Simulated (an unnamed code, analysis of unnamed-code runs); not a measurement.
# Ge3N4 (P6_3/m), nudged elastic band: Li_i hop between interstitial places (q = 0), part 5 of 7

Aim: the barrier of one jump in Ge3N4 (P6_3/m) at charge 0: Li_i hop between interstitial places. The model is a cell of 56 host atoms with 1 Li put in; Li is the atom that moves.

unnamed code; plane-wave PAW DFT, PBEsol; nudged elastic band between two relaxed defect structures; PAW set soft_1.

So far, barrier forward (eV): step 4 (nudged elastic band, charge 0) 0.0157.

**7. Single point at the end point, PBEsol, denser k-mesh**

The same for the end of the band.

This step: plane-wave PAW DFT, PBEsol; single point of a defect supercell on a structure of the PBEsol path; PAW set soft_1.

Input file q0_M1.end.mesh/input.yaml:

```yaml
crystal:
  lattice:
    - [8.05725114, -3.0e-08, 0.0]
    - [-4.02862554, 6.97778418, 0.0]
    - [0.0, 0.0, 12.33860571]
  atoms:
    - { symbol: Ge, position: [0.83178857, 0.24046045, 0.18650141] }
    - { symbol: Ge, position: [0.59232058, 0.83168248, 0.06169831] }
    - { symbol: Ge, position: [0.23820473, 0.40527702, 0.06124723] }
    - { symbol: Ge, position: [0.76333168, 0.59620127, 0.18676276] }
    - { symbol: Ge, position: [0.40870314, 0.16857754, 0.18678605] }
    - { symbol: Ge, position: [0.16899367, 0.76008431, 0.06182728] }
    - { symbol: "N", position: [0.66773188, 0.33624344, 0.19009534] }
    - { symbol: "N", position: [0.33330594, 0.66483674, 0.06311284] }
    - { symbol: "N", position: [0.66314355, 0.97660204, 0.18670511] }
    - { symbol: "N", position: [0.69900537, 0.67532807, 0.06244648] }
    - { symbol: "N", position: [0.97568893, 0.30502618, 0.062197] }
    - { symbol: "N", position: [0.0248639, 0.68908137, 0.18685403] }
    - { symbol: "N", position: [0.33208359, 0.02431491, 0.06249426] }
    - { symbol: "N", position: [0.30578915, 0.32839684, 0.18608539] }
    - { symbol: Ge, position: [0.83249015, 0.2434461, 0.43841055] }
    - { symbol: Ge, position: [0.59064831, 0.83248197, 0.31120162] }
    - { symbol: Ge, position: [0.23995652, 0.40435984, 0.31125705] }
    - { symbol: Ge, position: [0.75799027, 0.59380939, 0.43895232] }
    - { symbol: Ge, position: [0.40894228, 0.16658371, 0.4388164] }
    - { symbol: Ge, position: [0.16729768, 0.75724069, 0.311773] }
    - { symbol: "N", position: [0.66624718, 0.3358489, 0.43521604] }
    - { symbol: "N", position: [0.33291728, 0.66329582, 0.31598013] }
    - { symbol: "N", position: [0.68703512, 0.9756147, 0.43752024] }
    - { symbol: "N", position: [0.71864636, 0.69485706, 0.31235199] }
    - { symbol: "N", position: [0.9749366, 0.29389343, 0.31236337] }
    - { symbol: "N", position: [0.02465583, 0.71509275, 0.43785887] }
    - { symbol: "N", position: [0.32285847, 0.02375893, 0.31261191] }
    - { symbol: "N", position: [0.27264073, 0.29642922, 0.43772899] }
    - { symbol: Ge, position: [0.83114687, 0.24005523, 0.68855468] }
    - { symbol: Ge, position: [0.5914994, 0.83112979, 0.56354942] }
    - { symbol: Ge, position: [0.23646558, 0.4032426, 0.56336545] }
    - { symbol: Ge, position: [0.76168642, 0.59430112, 0.68927251] }
    - { symbol: Ge, position: [0.40795832, 0.16811798, 0.68861915] }
    - { symbol: Ge, position: [0.16787006, 0.75953155, 0.5637071] }
    - { symbol: "N", position: [0.66676749, 0.33494935, 0.68755829] }
    - { symbol: "N", position: [0.33218072, 0.66355469, 0.55925472] }
    - { symbol: "N", position: [0.66924421, 0.97554232, 0.68772457] }
    - { symbol: "N", position: [0.69199195, 0.66919548, 0.56443814] }
    - { symbol: "N", position: [0.9752478, 0.31359539, 0.56339914] }
    - { symbol: "N", position: [0.02437865, 0.6960834, 0.6881204] }
    - { symbol: "N", position: [0.33930955, 0.02297993, 0.56362072] }
    - { symbol: "N", position: [0.29962202, 0.32307124, 0.68774567] }
    - { symbol: Ge, position: [0.8317577, 0.23965408, 0.93749748] }
    - { symbol: Ge, position: [0.5923005, 0.83119236, 0.81273669] }
    - { symbol: Ge, position: [0.23742424, 0.40477501, 0.81243004] }
    - { symbol: Ge, position: [0.76262748, 0.59487812, 0.93790767] }
    - { symbol: Ge, position: [0.40788634, 0.16868292, 0.93759669] }
    - { symbol: Ge, position: [0.1683693, 0.76032525, 0.81284056] }
    - { symbol: "N", position: [0.66744723, 0.33516872, 0.93885344] }
    - { symbol: "N", position: [0.33265837, 0.66463206, 0.81100351] }
    - { symbol: "N", position: [0.66689017, 0.97568606, 0.93721181] }
    - { symbol: "N", position: [0.69582322, 0.67205234, 0.81358267] }
    - { symbol: "N", position: [0.97533046, 0.30723181, 0.812787] }
    - { symbol: "N", position: [0.02484908, 0.69323223, 0.93754258] }
    - { symbol: "N", position: [0.33377901, 0.02412273, 0.81310162] }
    - { symbol: "N", position: [0.3036028, 0.32720778, 0.93683422] }
    - { symbol: Li, position: [0.99544502, 0.99645909, 0.38685085] }
basis:
  ecutwfc: 420
  xc_grid: 2
hamiltonian:
  xc: pbesol
  pseudopotentials: { kind: paw, paw: { folder: soft_1 }, xc_functional: pbe }
kpoints:
  mp_grid: { grid: [2, 2, 2], shift: [0.5, 0.5, 0.5] }
magnetization:
  spin_polarized: true
  initial_magnetization: 1
  spin_locking: { lock_magnetization: hard }
scf:
  occupations: { method: fixed }
  max_iter: 120
output:
  forces: true
  eigenvalues: true
checkpoint:
  write: "../q0_M1.end.mesh.run"
  compress: false
  write_wavefunctions: false
  write_every: 100000
```

Command:

```bash
$ dft run input.yaml --threads 4 --pin off --max-ram 8478MiB --backend cpu --events-out ev --progress --plain --runs-dir out
```

Numbers of over 12 decimals in the logs are rounded to 6 here.

The program printed:

```text
Engine: dft, x86_64-unknown-linux-gnu
Pseudopotentials: kind: paw
Pseudopotential: Ge, paw, valence charge 14, recommended cutoff 420 eV (normal), soft_1/Ge.paw
Pseudopotential: N, paw, valence charge 5, recommended cutoff 420 eV (normal), soft_1/N.paw
Pseudopotential: Li, paw, valence charge 3, recommended cutoff 420 eV (normal), soft_1/Li.paw
Functional definition: PBEsol
  exchange = pbesol_x
  correlation = pbesol_c
Crystal: 57 atoms, lattice volume = 693.698 Å³
Basis set: ecut = 420 eV, 13655 PW (Γ), exchange–correlation on 108×108×180 points (8 copies of the dense FFT grid, shifted against one another)
Bands: 307, of which v1, the nominal top of the filled ones, is band 250 counted from 1 (249 counted from 0)
Symmetry: 1 space group operations
Space group: P1 (ITA 1), of the structure as read, at distance tolerance 8.9e-5 Å
Magnetic group: BNS 1.1 (UNI 1), of the structure as read, at distance tolerance 8.9e-5 Å
k-points: 4 of 8 (time reversal used)
Non-local potential: Ge, projectors of the file, l = 0: 2, l = 1: 2, l = 2: 3, l = 3: 1
[...]
SCF iter   4: F=—  HF=-114406.122036 eV  |F-HF|=—  |Δ(HF+E_count)|=   3.32e-1  Δρ=1.26e-3 (↑1.19e-3 ↓1.26e-3)  dr2=5.12e-2  dr2_m=1.00e-4  M=1.000 μB ∫|m|=1.063 μB  β_m=0.65  ethr=3.91e-4  ⟨swp⟩=2.0  Hψ=2876  notcnv=0  defer=432
SCF iter   5: F=—  HF=-114406.129623 eV  |F-HF|=—  |Δ(HF+E_count)|=   7.59e-3  Δρ=7.41e-4 (↑7.08e-4 ↓7.41e-4)  dr2=1.28e-2  dr2_m=2.79e-5  M=1.000 μB ∫|m|=1.064 μB  β_m=0.83  ethr=1.03e-5  ⟨swp⟩=3.0  Hψ=4075  notcnv=0  defer=444
SCF iter   6: F=—  HF=-114406.140902 eV  |F-HF|=—  |Δ(HF+E_count)|=   1.13e-2  Δρ=3.00e-4 (↑3.00e-4 ↓2.89e-4)  dr2=3.01e-3  dr2_m=1.72e-6  M=1.000 μB ∫|m|=1.065 μB  β_m=0.76  ethr=2.57e-6  ⟨swp⟩=2.0  Hψ=3956  notcnv=0  defer=444
SCF iter   7: F=—  HF=-114406.141295 eV  |F-HF|=—  |Δ(HF+E_count)|=   3.93e-4  Δρ=1.24e-4 (↑1.24e-4 ↓1.19e-4)  dr2=5.67e-4  dr2_m=6.42e-7  M=1.000 μB ∫|m|=1.065 μB  β_m=0.70  ethr=6.04e-7  ⟨swp⟩=3.0  Hψ=4913  notcnv=0  defer=442
SCF iter   8: F=—  HF=-114406.141507 eV  |F-HF|=—  |Δ(HF+E_count)|=   2.13e-4  Δρ=3.95e-5 (↑3.89e-5 ↓3.95e-5)  dr2=7.73e-5  dr2_m=9.71e-8  M=1.000 μB ∫|m|=1.065 μB  β_m=0.85  ethr=1.14e-7  ⟨swp⟩=2.9  Hψ=4719  notcnv=0  defer=398
Error: SIGTERM received: cancelled by the caller after 8 completed SCF iterations
```

Elapsed: 60 s, on 4 threads of Intel Xeon Platinum 8259CL at 2.50GHz (Skylake/Cascade Lake), shared host; peak memory 4.3 GiB.

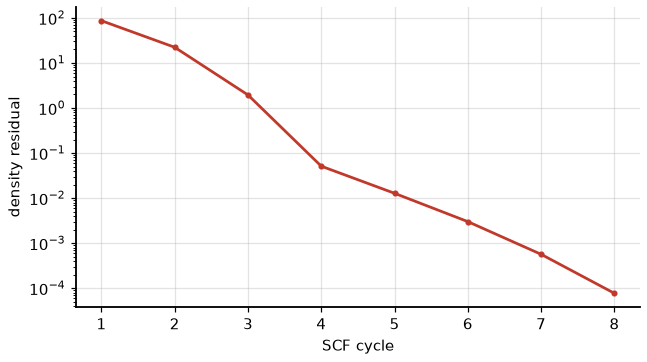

Residual by cycle in this run.

The run was cut off at its time limit.

After 8 cycles the residual stands at 7.7e-5.

The program's message: “Error: SIGTERM received: cancelled by the caller after 8 completed SCF iterations”

**8. Single point at the start point, HSE06**

A whole band with exact exchange would cost too much, so three single points on the path found stand in. The start is shown; top and end are run alike.

This step: plane-wave PAW DFT, HSE06; single point of a defect supercell on a structure of the PBEsol path; PAW set soft_1.

Input file q0_M1.start.hse06/input.yaml:

```yaml
crystal:
  lattice:
    - [8.05725114, -3.0e-08, 0.0]
    - [-4.02862554, 6.97778418, 0.0]
    - [0.0, 0.0, 12.33860571]
  atoms:
    - { symbol: Ge, position: [0.83093589, 0.23987632, 0.18618583] }
    - { symbol: Ge, position: [0.59242399, 0.83123041, 0.06225862] }
    - { symbol: Ge, position: [0.23752257, 0.40490556, 0.06208769] }
    - { symbol: Ge, position: [0.76202822, 0.59461975, 0.18644103] }
    - { symbol: Ge, position: [0.40791132, 0.16800421, 0.18653263] }
    - { symbol: Ge, position: [0.16849698, 0.76026616, 0.06245541] }
    - { symbol: "N", position: [0.66681257, 0.33507654, 0.18741012] }
    - { symbol: "N", position: [0.33282587, 0.66466287, 0.06391766] }
    - { symbol: "N", position: [0.66886557, 0.97546208, 0.18718312] }
    - { symbol: "N", position: [0.69635279, 0.672459, 0.06198035] }
    - { symbol: "N", position: [0.97533442, 0.30699176, 0.0618962] }
    - { symbol: "N", position: [0.02465589, 0.69574604, 0.18731498] }
    - { symbol: "N", position: [0.33362668, 0.02408518, 0.06201121] }
    - { symbol: "N", position: [0.30010575, 0.32347363, 0.18667605] }
    - { symbol: Ge, position: [0.83241739, 0.24333281, 0.43608113] }
    - { symbol: Ge, position: [0.59163616, 0.83128229, 0.31157396] }
    - { symbol: Ge, position: [0.2359969, 0.40333822, 0.31083539] }
    - { symbol: Ge, position: [0.7581816, 0.59469658, 0.43707699] }
    - { symbol: Ge, position: [0.40864429, 0.16690618, 0.43615673] }
    - { symbol: Ge, position: [0.16789948, 0.75922251, 0.3117656] }
    - { symbol: "N", position: [0.66619035, 0.33628548, 0.4405545] }
    - { symbol: "N", position: [0.33245068, 0.6637153, 0.31548186] }
    - { symbol: "N", position: [0.68308204, 0.97596354, 0.437452] }
    - { symbol: "N", position: [0.69212168, 0.66924879, 0.31130885] }
    - { symbol: "N", position: [0.97497672, 0.31304957, 0.31104609] }
    - { symbol: "N", position: [0.0243409, 0.70949464, 0.4376168] }
    - { symbol: "N", position: [0.33874668, 0.02293681, 0.31163697] }
    - { symbol: "N", position: [0.27377954, 0.29780976, 0.43613746] }
    - { symbol: Ge, position: [0.83214223, 0.24064639, 0.68800453] }
    - { symbol: Ge, position: [0.59083657, 0.83284848, 0.56368303] }
    - { symbol: Ge, position: [0.24159753, 0.40510171, 0.56271301] }
    - { symbol: Ge, position: [0.76426071, 0.59681535, 0.6889194] }
    - { symbol: Ge, position: [0.40864373, 0.16870787, 0.68817239] }
    - { symbol: Ge, position: [0.16738051, 0.75674966, 0.56356844] }
    - { symbol: "N", position: [0.66782625, 0.33644425, 0.68428543] }
    - { symbol: "N", position: [0.3334473, 0.66346646, 0.55920787] }
    - { symbol: "N", position: [0.6611853, 0.97698106, 0.68818828] }
    - { symbol: "N", position: [0.72715585, 0.7031612, 0.56368855] }
    - { symbol: "N", position: [0.97547893, 0.28942492, 0.56207605] }
    - { symbol: "N", position: [0.02520905, 0.68668443, 0.68871023] }
    - { symbol: "N", position: [0.31789071, 0.02387585, 0.56235965] }
    - { symbol: "N", position: [0.30817736, 0.33079141, 0.68835589] }
    - { symbol: Ge, position: [0.83173044, 0.23961597, 0.93727679] }
    - { symbol: Ge, position: [0.59230662, 0.83193335, 0.81325993] }
    - { symbol: Ge, position: [0.23820432, 0.40531544, 0.81329048] }
    - { symbol: Ge, position: [0.76271032, 0.59500233, 0.93765199] }
    - { symbol: Ge, position: [0.40779046, 0.16866276, 0.93750854] }
    - { symbol: Ge, position: [0.16929613, 0.76003712, 0.8135496] }
    - { symbol: "N", position: [0.66739293, 0.33522977, 0.93578087] }
    - { symbol: "N", position: [0.33341248, 0.66483629, 0.81236289] }
    - { symbol: "N", position: [0.66644206, 0.97583818, 0.93777013] }
    - { symbol: "N", position: [0.70010781, 0.6764856, 0.81311111] }
    - { symbol: "N", position: [0.97553771, 0.30400099, 0.81240111] }
    - { symbol: "N", position: [0.02489029, 0.69289687, 0.9378282] }
    - { symbol: "N", position: [0.33124529, 0.02450988, 0.81254972] }
    - { symbol: "N", position: [0.30391125, 0.32748469, 0.93774073] }
    - { symbol: Li, position: [0.99748929, 1.00001438, 0.50007712] }
basis:
  ecutwfc: 420
  xc_grid: 2
hamiltonian:
  xc: hse06
  pseudopotentials: { kind: paw, paw: { folder: soft_1 } }
kpoints:
  mp_grid: { grid: [1, 1, 1], shift: [0.25, 0.25, 0.25] }
magnetization:
  spin_polarized: true
  initial_magnetization: 1
  spin_locking: { lock_magnetization: hard }
scf:
  occupations: { method: fixed }
  max_iter: 120
output:
  forces: true
  eigenvalues: true
checkpoint:
  write: "../q0_M1.start.hse06.run"
  compress: false
  write_wavefunctions: false
  write_every: 100000
```

The program printed:

```text
[... repeated set-up lines and file paths are left out, and long positions are rounded to six places ...]
Warning: kpoints.mp_grid.shift: disabling space-group detection — at a shift other than 0 and half a step a hybrid functional's run that is held to the crystal's symmetry can end above its lowest state, and by default nothing tells of it, so the full k-mesh [...]
exact exchange: scf.exx.singularity resolves to wigner_seitz, which cuts the screened interaction at the faces of the exchange supercell's Wigner-Seitz cell, so that each pair interacts once, at the shortest of its separations (the periodic images that this [...]
Engine: dft, x86_64-unknown-linux-gnu
Pseudopotentials: kind: paw
Pseudopotential: Ge, paw, valence charge 14, recommended cutoff 420 eV (normal), soft_1/Ge.paw
Pseudopotential: N, paw, valence charge 5, recommended cutoff 420 eV (normal), soft_1/N.paw
Pseudopotential: Li, paw, valence charge 3, recommended cutoff 420 eV (normal), soft_1/Li.paw
Functional definition: HSE06
  parameter a = 0.25
  parameter omega = 0.11/bohr
[...]
preconditioner: auto → none  [insulator: Δε(μ)=0.572 eV  Ē_g=21.596 eV  n_scr=196 (ndim 8)  ℏωp=31.4 eV  f_vac=0.039]
iter 2 solved again at ethr=1.96e-3 eV; its pass at ethr=2.03e-2 eV (dr2=9.80e0 eV) is discarded
SCF iter   2: F=—  HF=-115573.138055 eV  |F-HF|=—  |Δ(HF+E_count)|=    2.72e1  Δρ=2.60e-2 (↑2.43e-2 ↓2.60e-2)  dr2=9.71e0  dr2_m=1.39e-2  M=1.000 μB ∫|m|=1.050 μB  β_m=0.35  ethr=1.96e-3  ⟨swp⟩=3.0  Hψ=2842  notcnv=0
SCF iter   3: F=—  HF=-115571.856688 eV  |F-HF|=—  |Δ(HF+E_count)|=    1.28e0  Δρ=1.42e-2 (↑1.33e-2 ↓1.42e-2)  dr2=2.18e0  dr2_m=6.61e-3  M=1.000 μB ∫|m|=1.058 μB  β_m=0.54  ethr=1.95e-3  ⟨swp⟩=3.0  Hψ=1388  notcnv=0
SCF iter   4: F=—  HF=-115572.809380 eV  |F-HF|=—  |Δ(HF+E_count)|=   9.53e-1  Δρ=7.40e-3 (↑7.40e-3 ↓5.73e-3)  dr2=5.89e0  dr2_m=1.45e-2  M=1.000 μB ∫|m|=1.085 μB  β_m=0.39  ethr=4.36e-4  ⟨swp⟩=5.5  Hψ=1610  notcnv=0  defer=1
SCF iter   5: F=—  HF=-115571.877897 eV  |F-HF|=—  |Δ(HF+E_count)|=   9.31e-1  Δρ=1.19e-3 (↑1.19e-3 ↓9.56e-4)  dr2=8.59e-2  dr2_m=6.75e-4  M=1.000 μB ∫|m|=1.079 μB  β_m=0.39  ethr=4.36e-4  ⟨swp⟩=3.0  Hψ=1501  notcnv=0
Error: SIGTERM received: cancelled by the caller after 5 completed SCF iterations
```

Run time: 34 s. Hardware: 4 threads; peak memory 2.4 GiB.

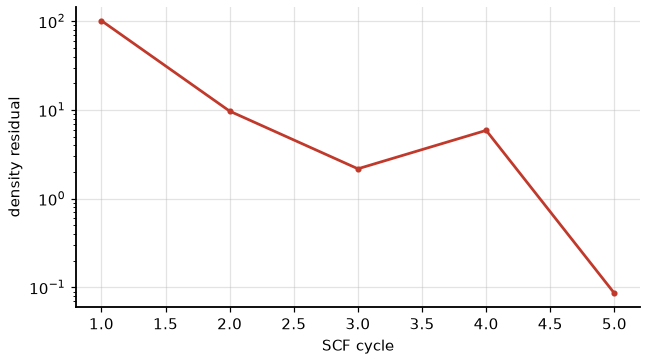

Residual by cycle in this run.

The run was cut off at its time limit.

After 5 cycles the residual stands at 0.086.

The program's message: “Error: SIGTERM received: cancelled by the caller after 5 completed SCF iterations”

[end of part 5 of 7]

[Logs are printed without paths, hosts, clocks, repeated set-up lines and the standing remarks that a program may print on its own settings, such as how far it seeks lower states.]

[Hosts, paths, dates, database ids (printed as entryN), source tags and the programs' standing remarks are cut or masked in the printed files.]
